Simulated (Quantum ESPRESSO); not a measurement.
## NdBRh3 with and without spin polarisation

Wanted: the size of the moments of NdBRh3 in the parallel state.

Program: Quantum ESPRESSO 7.5. Level of theory: PBE with U = 3.6 eV on Nd f (atomic projectors); plane waves with SSSP 1.3 efficiency PBE potentials, no spin-orbit coupling. Results are calculated unless marked as measured.

### Step 1. Starting point

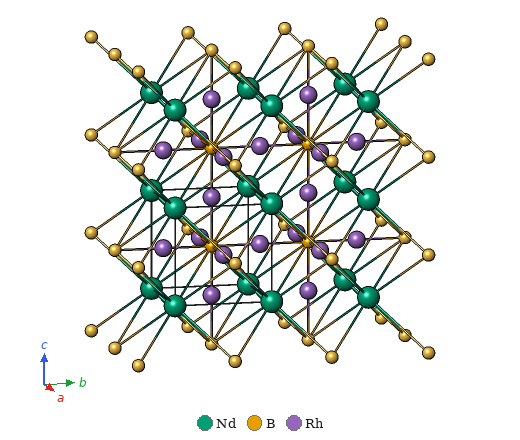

The starting structure, seen slightly off an axis (neodymium teal, boron orange, rhodium purple). 1×2×2 cells are drawn. Some periodic images of atoms are drawn too.

The cell comes from the Crystallography Open Database.

The settings of this session are cheaper than careful work needs (see the inputs), so it shows what such settings give, not the properties of the crystal.

### Step 2. Run 1, typed as ferro +

The signs are those of the starting moments on the seeded atoms, the atoms that are given a moment.

Contents of pw.in:

```
&CONTROL
  calculation = 'scf'
  prefix = 'pwscf'
  outdir = './tmp'
  pseudo_dir = './pseudo'
  disk_io = 'nowf'
/
&SYSTEM
  ibrav = 0
  nat = 5
  ntyp = 3
  ecutwfc = 60
  ecutrho = 400
  nbnd = 46
  occupations = 'smearing'
  smearing = 'fd'
  degauss = 0.00734986
  nspin = 2
  starting_magnetization(1) = 0.2143
  starting_magnetization(2) = 0
  starting_magnetization(3) = 0
/
&ELECTRONS
  conv_thr = 1d-08
  electron_maxstep = 150
  mixing_beta = 0.3
/
ATOMIC_SPECIES
Nd    144.2420 Nd.paw.z_14.atompaw.wentzcovitch.v1.2.upf
B      10.8100 b_pbe_v1.4.uspp.F.UPF
Rh    102.9055 Rh_ONCV_PBE-1.0.oncvpsp.upf
CELL_PARAMETERS bohr
   7.9557469847    0.0000000000    0.0000000000
   0.0000000000    7.9557469847    0.0000000000
   0.0000000000    0.0000000000    7.9557469847
ATOMIC_POSITIONS crystal
Nd      0.0000000000    0.0000000000    0.0000000000
B       0.5000000000    0.5000000000    0.5000000000
Rh      0.0000000000    0.5000000000    0.5000000000
Rh      0.5000000000    0.0000000000    0.5000000000
Rh      0.5000000000    0.5000000000    0.0000000000
K_POINTS automatic
4 4 4 0 0 0
HUBBARD {atomic}
U Nd-4f 3.6000
```

Started as:

```sh
$ OMP_NUM_THREADS=1 mpirun -n 2 pw.x -nk 2 -in pw.in > pw.out
```

Output:

```text
Program PWSCF v.7.5 starts

     file Nd.paw.z_14.atompaw.wentzcovitch.v1.2.upf: wavefunction(s)  6S 0P 5D 0D 0F renormalized
     Message from routine setup:
     using ibrav=0 with symmetry is DISCOURAGED, use correct ibrav instead

     K-points division:     npool     =       2
     Subspace diagonalization in iterative solution of the eigenvalue problem:

     G-vector sticks info
     --------------------
     sticks:   dense  smooth     PW     G-vecs:    dense   smooth      PW
     Sum        2025    1201    357                68051    31463    5041

     Using Slab Decomposition

     bravais-lattice index     =            0
     lattice parameter (alat)  =       7.9557  a.u.
     unit-cell volume          =     503.5503 (a.u.)^3
     number of atoms/cell      =            5
     number of atomic types    =            3
     number of electrons       =        68.00
     number of Kohn-Sham states=           46
     kinetic-energy cutoff     =      60.0000  Ry
     charge density cutoff     =     400.0000  Ry
     scf convergence threshold =      1.0E-08
     mixing beta               =       0.3000
     number of iterations used =            8  plain     mixing
     Exchange-correlation= PBE
                           (   1   4   3   4   0   0   0)
     Hubbard projectors: atomic
     Hubbard parameters of DFT+U (Dudarev formulation) in eV:
     U(Nd-4f) =  3.6000

     Internal variables: lda_plus_u =T, lda_plus_u_kind = 0

     Internal variables: orbital_resolved =F, hub_pot_fix =F, apply_U = F

     celldm(1)=   7.955747  celldm(2)=   0.000000  celldm(3)=   0.000000
     celldm(4)=   0.000000  celldm(5)=   0.000000  celldm(6)=   0.000000

     crystal axes: (cart. coord. in units of alat)
               a(1) = (   1.000000   0.000000   0.000000 )
               a(2) = (   0.000000   1.000000   0.000000 )
               a(3) = (   0.000000   0.000000   1.000000 )

     reciprocal axes: (cart. coord. in units 2 pi/alat)
               b(1) = (  1.000000  0.000000  0.000000 )
               b(2) = (  0.000000  1.000000  0.000000 )
               b(3) = (  0.000000  0.000000  1.000000 )

     PseudoPot. # 1 for Nd read from file:
     Nd.paw.z_14.atompaw.wentzcovitch.v1.2.upf
     Pseudo is Projector augmented-wave + core cor, Zval = 14.0
     Generated using ATOMPAW code
     Shape of augmentation charge: BESSEL
     Using radial grid of 1105 points,  8 beta functions with:
                l(1) =   0
                l(2) =   0
                l(3) =   1
                l(4) =   1
                l(5) =   2
                l(6) =   2
                l(7) =   3
                l(8) =   3
     Q(r) pseudized with 0 coefficients

     PseudoPot. # 2 for B  read from file:
     b_pbe_v1.4.uspp.F.UPF
     Pseudo is Ultrasoft + core correction, Zval =  3.0
     Generated by new atomic code, or converted to UPF format
     Using radial grid of  781 points,  4 beta functions with:
                l(1) =   0
                l(2) =   0
                l(3) =   1
                l(4) =   1
     Q(r) pseudized with  8 coefficients,  rinner =    1.100   1.100   1.100

     PseudoPot. # 3 for Rh read from file:
     Rh_ONCV_PBE-1.0.oncvpsp.upf
     Pseudo is Norm-conserving, Zval = 17.0
     Generated using ONCVPSP code by D. R. Hamann
     Using radial grid of 1442 points,  6 beta functions with:
                l(1) =   0
                l(2) =   0
                l(3) =   1
                l(4) =   1
                l(5) =   2
                l(6) =   2

     atomic species   valence    mass     pseudopotential
     Nd               14.00   144.24200     Nd( 1.00)
     B                 3.00    10.81000     B ( 1.00)
     Rh               17.00   102.90550     Rh( 1.00)

     Starting magnetic structure
     atomic species   magnetization
     Nd              0.214
     B               0.000
     Rh              0.000

     48 Sym. Ops., with inversion, found

   Cartesian axes

     site n.     atom                  positions (alat units)
         1        Nd     tau(   1) = (   0.0000000   0.0000000   0.0000000  )
         2        B      tau(   2) = (   0.5000000   0.5000000   0.5000000  )
         3        Rh     tau(   3) = (   0.0000000   0.5000000   0.5000000  )
         4        Rh     tau(   4) = (   0.5000000   0.0000000   0.5000000  )
         5        Rh     tau(   5) = (   0.5000000   0.5000000   0.0000000  )

     number of k points=    10  Fermi-Dirac smearing, width (Ry)=  0.0073
                       cart. coord. in units 2pi/alat
        k(    1) = (   0.0000000   0.0000000   0.0000000), wk =   0.0156250
        k(    2) = (   0.0000000   0.0000000   0.2500000), wk =   0.0937500
        k(    3) = (   0.0000000   0.0000000  -0.5000000), wk =   0.0468750
        k(    4) = (   0.0000000   0.2500000   0.2500000), wk =   0.1875000
        k(    5) = (   0.0000000   0.2500000  -0.5000000), wk =   0.1875000
        [... 5 further k-points ...]

     Dense  grid:    68051 G-vectors     FFT dimensions: (  54,  54,  54)

     Smooth grid:    31463 G-vectors     FFT dimensions: (  40,  40,  40)

     Generating pointlists ...
     new r_m :   0.2917 (alat units)  2.3205 (a.u.) for type    1
     new r_m :   0.2063 (alat units)  1.6409 (a.u.) for type    2
     new r_m :   0.2063 (alat units)  1.6409 (a.u.) for type    3

     Initial potential from superposition of free atoms

     starting charge      67.9922, renormalised to      68.0000

     STARTING HUBBARD OCCUPATIONS:

     =================== HUBBARD OCCUPATIONS ===================
     ------------------------ ATOM    1 ------------------------
     Tr[ns(  1)] (up, down, total) =   3.00000  0.00000  3.00000
     Atomic magnetic moment for atom   1 =   3.00000
     [... lines left out ...]
     Number of occupied Hubbard levels =    3.0000

     Atomic wfc used for Hubbard projectors are NOT orthogonalized

     Starting wfcs are   66 randomized atomic wfcs
     Checking if some PAW data can be deallocated...

     Self-consistent Calculation

     iteration #  1     ecut=    60.00 Ry     beta= 0.30
     Davidson diagonalization with overlap
     ethr =  1.00E-02,  avg # of iterations =  2.4

     =================== HUBBARD OCCUPATIONS ===================
     ------------------------ ATOM    1 ------------------------
     Tr[ns(  1)] (up, down, total) =   0.65913  0.07893  0.73806
     Atomic magnetic moment for atom   1 =   0.58019
     [... lines left out ...]
     Number of occupied Hubbard levels =    0.7381

     total energy              =   -1191.88323614 Ry
     estimated scf accuracy    <       5.31543872 Ry

     total magnetization       =     0.89 Bohr mag/cell
     absolute magnetization    =     0.98 Bohr mag/cell

     iteration #  2     ecut=    60.00 Ry     beta= 0.30
     Davidson diagonalization with overlap
     ethr =  7.82E-03,  avg # of iterations =  2.7

     total energy              =   -1190.84328162 Ry
     estimated scf accuracy    <     128.24509001 Ry

     total magnetization       =     0.41 Bohr mag/cell
     absolute magnetization    =     0.62 Bohr mag/cell

     iteration #  3     ecut=    60.00 Ry     beta= 0.30
     Davidson diagonalization with overlap
     ethr =  7.82E-03,  avg # of iterations =  2.3

     total energy              =   -1194.43715128 Ry
     estimated scf accuracy    <       0.40875072 Ry

     total magnetization       =     2.15 Bohr mag/cell
     absolute magnetization    =     2.47 Bohr mag/cell

     [... further iterations left out ...]

     iteration # 37     ecut=    60.00 Ry     beta= 0.30
     Davidson diagonalization with overlap
     ethr =  1.65E-09,  avg # of iterations =  2.2

     total energy              =   -1194.69180781 Ry
     estimated scf accuracy    <       0.00000109 Ry

     total magnetization       =     2.95 Bohr mag/cell
     absolute magnetization    =     3.63 Bohr mag/cell

     iteration # 38     ecut=    60.00 Ry     beta= 0.30
     Davidson diagonalization with overlap
     ethr =  1.60E-09,  avg # of iterations =  1.0

     total energy              =   -1194.69180792 Ry
     estimated scf accuracy    <       0.00000013 Ry

     total magnetization       =     2.95 Bohr mag/cell
     absolute magnetization    =     3.63 Bohr mag/cell

     iteration # 39     ecut=    60.00 Ry     beta= 0.30
     Davidson diagonalization with overlap
     ethr =  1.89E-10,  avg # of iterations =  2.2

     total energy              =   -1194.69180794 Ry
     estimated scf accuracy    <       0.00000014 Ry

     total magnetization       =     2.95 Bohr mag/cell
     absolute magnetization    =     3.63 Bohr mag/cell

     iteration # 40     ecut=    60.00 Ry     beta= 0.30
     Davidson diagonalization with overlap
     ethr =  1.89E-10,  avg # of iterations =  1.2

     Magnetic moment per site  (integrated on atomic sphere of radius R)
     atom   1 (R=0.292)  charge= 11.4585  magn=  3.1788
     atom   2 (R=0.206)  charge=  2.1183  magn= -0.0125
     atom   3 (R=0.206)  charge= 13.1842  magn= -0.0869
     atom   4 (R=0.206)  charge= 13.1842  magn= -0.0869
     atom   5 (R=0.206)  charge= 13.1842  magn= -0.0869

     End of self-consistent calculation

     =================== HUBBARD OCCUPATIONS ===================
     ------------------------ ATOM    1 ------------------------
     Tr[ns(  1)] (up, down, total) =   3.28470  0.08525  3.36995
     Atomic magnetic moment for atom   1 =   3.19945
     [... lines left out ...]
     Number of occupied Hubbard levels =    3.3699

     [... lines left out ...]
     the Fermi energy is    18.7359 ev

!    total energy              =   -1194.69180794 Ry
     estimated scf accuracy    <          1.7E-09 Ry
     smearing contrib. (-TS)   =      -0.01810196 Ry
     internal energy E=F+TS    =   -1194.67370598 Ry

     The total energy is F=E-TS. E is the sum of the following terms:
     one-electron contribution =    -203.88715209 Ry
     hartree contribution      =     148.29164936 Ry
     xc contribution           =     -83.42339257 Ry
     ewald contribution        =    -625.99199008 Ry
     Hubbard energy            =       0.09500701 Ry
     one-center paw contrib.   =    -429.75782761 Ry

     total magnetization       =     2.95 Bohr mag/cell
     absolute magnetization    =     3.63 Bohr mag/cell

     convergence has been achieved in  40 iterations

=------------------------------------------------------------------------------=
   JOB DONE.
=------------------------------------------------------------------------------=
```

Run time: 3 min. Hardware: 2 MPI ranks of Intel Xeon Platinum 8375C at 2.90GHz (Ice Lake), shared host; peak memory 0.92 GiB; 6 min of CPU time.

Spin moment in the atom's sphere by atom:

| atom | spin moment in the atom's sphere (μB) |
| --- | --- |
| Nd1 | 3.18 |
| B2 | -0.01 |
| Rh3 | -0.09 |
| Rh4 | -0.09 |
| Rh5 | -0.09 |

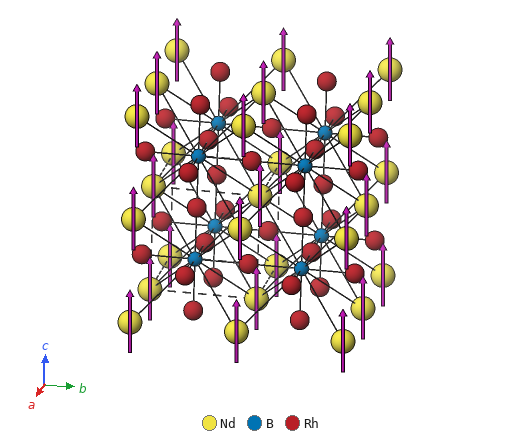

Spin moment in the atom's sphere as arrows, the longest 3.18 μB. Up and down stand for the sign. Arrows give size and sign along the axis of quantisation, drawn up and down the page. 2×2×2 cells are drawn. Some periodic images of atoms are drawn too.

This step gave:

- smearing term TS: 0.2463 eV
- magnetization: 2.947 μB
- absolute magnetization: 3.628 μB
- final state: ferromagnetic

[end of part 1 of 2]

[Logs and program files are shortened in this print: banners, set-up blocks, solver, clock and traceback lines can be left out without a mark of their own.]

[Logs are printed without paths, hosts, clocks, repeated set-up lines and the standing remarks that a program may print on its own settings, such as how far it seeks lower states.]

[Hosts, paths, dates, database ids (printed as entryN), source tags and the programs' standing remarks are cut or masked in the printed files.]

[Where a cell is said to come from a database of computed structures, the database is the Materials Project.]
